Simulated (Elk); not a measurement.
# Energy of TeAs along an even scaling of the cell

System: TeAs (Fm-3m, 2 atoms in the cell).
Method: Kohn-Sham DFT of a periodic cell, LDA, APW+lo converged, no spin polarisation (Elk 11.2.3 (patched build)).

The 7 runs differ only in the geometry, by an even scaling of the cell at fixed fractional positions. The structure derives from a Materials Project entry.

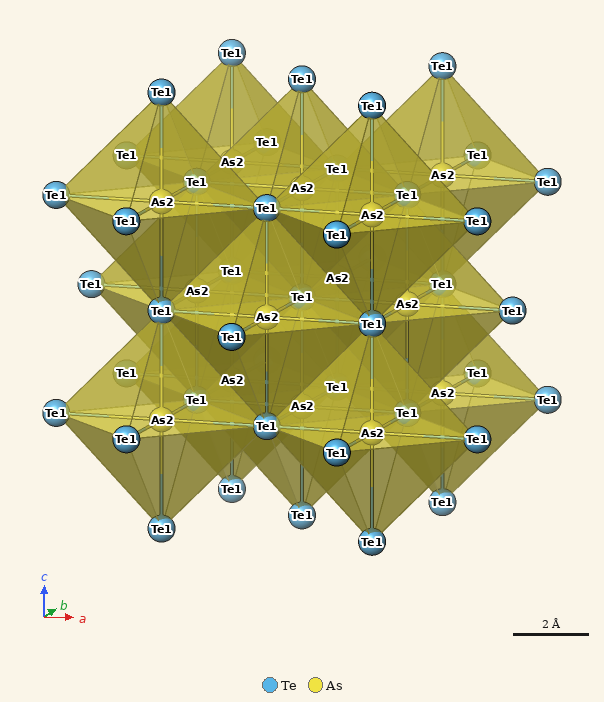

Figure 1. The structure of run 4 (polyhedral view of the cell 4 times as large as that of the calculation, set on its symmetry axes, seen slightly off an axis; polyhedra are completed across the faces of the cell; atoms are numbered from 1 in the order of the input). An atom can appear more than once, as a periodic image.

### Input (elk.in) of run 4
```
tasks
  0

xctype
  3

rgkmax
  10.0

gmaxvr
  20.0

lmaxapw
  10

lmaxo
  8

nrmtscf
  1.5

nxlo
  2

lorbcnd
  .true.

nempty
  8

epspot
  1e-06

epsengy
  1e-05

maxscl
  120

stype
  3

swidth
  0.001837466

tforce
  .true.

sppath
  './'

avec
  0.00000000000 5.60807785909 5.60807785909
  5.60807785909 0.00000000000 5.60807785909
  5.60807785909 5.60807785909 0.00000000000

atoms
  2
  'Te.in'
  1
  0.5000000000 0.5000000000 0.5000000000   0.000 0.000 0.000
  'As.in'
  1
  0.0000000000 0.0000000000 0.0000000000   0.000 0.000 0.000

ngridk
  8 8 8
```

### Species file Te.in of run 4
```
 'Te'                                       : spsymb
 'tellurium'                                : spname
  -52.0000                                  : spzn
   232600.5708                              : spmass
  0.277350E-06    2.6000    40.9670    600    : rminsp, rmt, rmaxsp, nrmt
  17                                        : nstsp
   1   0   1   2.00000  T                   : nsp, lsp, ksp, occsp, spcore
   2   0   1   2.00000  T
   2   1   1   2.00000  T
   2   1   2   4.00000  T
   3   0   1   2.00000  T
   3   1   1   2.00000  T
   3   1   2   4.00000  T
   3   2   2   4.00000  T
   3   2   3   6.00000  T
   4   0   1   2.00000  T
   4   1   1   2.00000  T
   4   1   2   4.00000  T
   4   2   2   4.00000  F
   4   2   3   6.00000  F
   5   0   1   2.00000  F
   5   1   1   2.00000  F
   5   1   2   2.00000  F
   1                                        : apword
    0.1500   0  F                           : apwe0, apwdm, apwve
   0                                        : nlx
   5                                        : nlorb
   0   2                                    : lorbl, lorbord
    0.1500   0  F                           : lorbe0, lorbdm, lorbve
    0.1500   1  F
   1   2                                    : lorbl, lorbord
    0.1500   0  F                           : lorbe0, lorbdm, lorbve
    0.1500   1  F
   2   2                                    : lorbl, lorbord
    0.1500   0  F                           : lorbe0, lorbdm, lorbve
    0.1500   1  F
   2   2                                    : lorbl, lorbord
    0.1500   0  F                           : lorbe0, lorbdm, lorbve
   -1.5022   0  T
   0   2                                    : lorbl, lorbord
    0.1500   0  F                           : lorbe0, lorbdm, lorbve
   -0.5594   0  T
```

### Species file As.in of run 4
```
 'As'                                       : spsymb
 'arsenic'                                  : spname
  -33.0000                                  : spzn
   136573.7220                              : spmass
  0.348155E-06    2.4000    44.7786    500    : rminsp, rmt, rmaxsp, nrmt
  12                                        : nstsp
   1   0   1   2.00000  T                   : nsp, lsp, ksp, occsp, spcore
   2   0   1   2.00000  T
   2   1   1   2.00000  T
   2   1   2   4.00000  T
   3   0   1   2.00000  T
   3   1   1   2.00000  T
   3   1   2   4.00000  T
   3   2   2   4.00000  F
   3   2   3   6.00000  F
   4   0   1   2.00000  F
   4   1   1   1.00000  F
   4   1   2   2.00000  F
   1                                        : apword
    0.1500   0  F                           : apwe0, apwdm, apwve
   0                                        : nlx
   5                                        : nlorb
   0   2                                    : lorbl, lorbord
    0.1500   0  F                           : lorbe0, lorbdm, lorbve
    0.1500   1  F
   1   2                                    : lorbl, lorbord
    0.1500   0  F                           : lorbe0, lorbdm, lorbve
    0.1500   1  F
   2   2                                    : lorbl, lorbord
    0.1500   0  F                           : lorbe0, lorbdm, lorbve
    0.1500   1  F
   2   2                                    : lorbl, lorbord
    0.1500   0  F                           : lorbe0, lorbdm, lorbve
   -1.4917   0  T
   0   2                                    : lorbl, lorbord
    0.1500   0  F                           : lorbe0, lorbdm, lorbve
   -0.5401   0  T
```

Command:
```bash
OMP_NUM_THREADS=2 elk
```

Run 6 differs from it as follows:
```diff
-  0.00000000000 5.60807785909 5.60807785909
-  5.60807785909 0.00000000000 5.60807785909
-  5.60807785909 5.60807785909 0.00000000000
+  0.00000000000 5.68187682037 5.68187682037
+  5.68187682037 0.00000000000 5.68187682037
+  5.68187682037 5.68187682037 0.00000000000
```

### Results, with one run withheld

```tsv
run	volume per atom (Å³)	free energy per atom, from the lowest run given (meV)
1	24.568	0.00
2	25.091	2.03
3	25.614	8.68
4	26.136	19.58
5	26.659	34.17
6	27.182	?
7	27.705	73.03
```

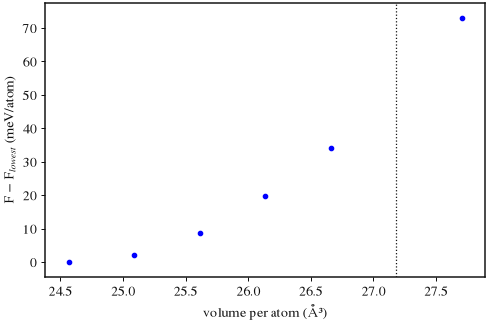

Figure 2. Free energy per atom of the runs given; the dotted line marks run 6.

Fit the runs given and predict run 6.

A cubic polynomial in V^(−2/3) (the Birch–Murnaghan form), fitted to the 6 runs given, misses them by at most 0.03 meV per atom. With x = V^(−2/3) − 0.11415 Å⁻², it reads F = 14.79 − 7362.7 x + 9.0894e+05 x² + 1.5069e+06 x³ (meV per atom). At run 6 it gives 52.11 meV per atom, and the run itself gives 52.12. The fit has its minimum at 24.620 Å³ per atom, where V d²F/dV² gives 74.9 GPa: the bulk modulus at this level, since symmetry fixes the shape and the positions.

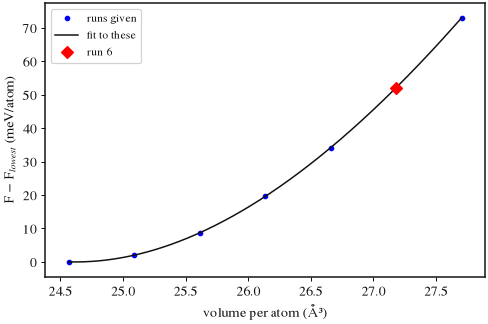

Figure 3. The fit and the withheld run.

### End of the output (run 6)
```
[...]
 core                        :    54.00000000
 valence                     :    31.00000000
 interstitial                :    3.909610945
 muffin-tins (core leakage)
  species : 1 (Te)
   atom 1                    :    49.83495000     (  0.4026504959E-03)
  species : 2 (As)
   atom 1                    :    31.25543906     (  0.1421485086E-03)
 total in muffin-tins        :    81.09038906
 total calculated charge     :    84.99942094
 total charge                :    85.00000000
 error                       :   0.5790573724E-03

┌──────────────────────────────┐
│ Self-consistent loop stopped │
└──────────────────────────────┘

Warning : core states of species 1 leak from the muffin-tin :   0.4026504959E-03

Warning : core states of species 2 leak from the muffin-tin :   0.1421485086E-03

Wrote STATE.OUT

Forces :
 species :    1 (Te)
  atom :    1
   Hellmann-Feynman          :     0.00000000   -0.00000000    0.00000000
   IBS                       :    -0.00000000    0.00000000   -0.00000000
   total force               :     0.00000000   -0.00000000   -0.00000000
   total magnitude           :     0.00000000
 species :    2 (As)
  atom :    1
   Hellmann-Feynman          :    -0.00000000   -0.00000000   -0.00000000
   IBS                       :     0.00000000    0.00000000    0.00000000
   total force               :    -0.00000000    0.00000000    0.00000000
   total magnitude           :     0.00000000
```

Warnings of the run: core states of species 1 leak from the muffin-tin; core states of species 2 leak from the muffin-tin.

Run times: 7 timed runs behind this (LDA equation of state; inputs of 2 atoms) needed 37 to 43 s of wall time each (median 40 s), on 2 threads of Arm Neoverse V1. The hosts were shared, so the times are rough.
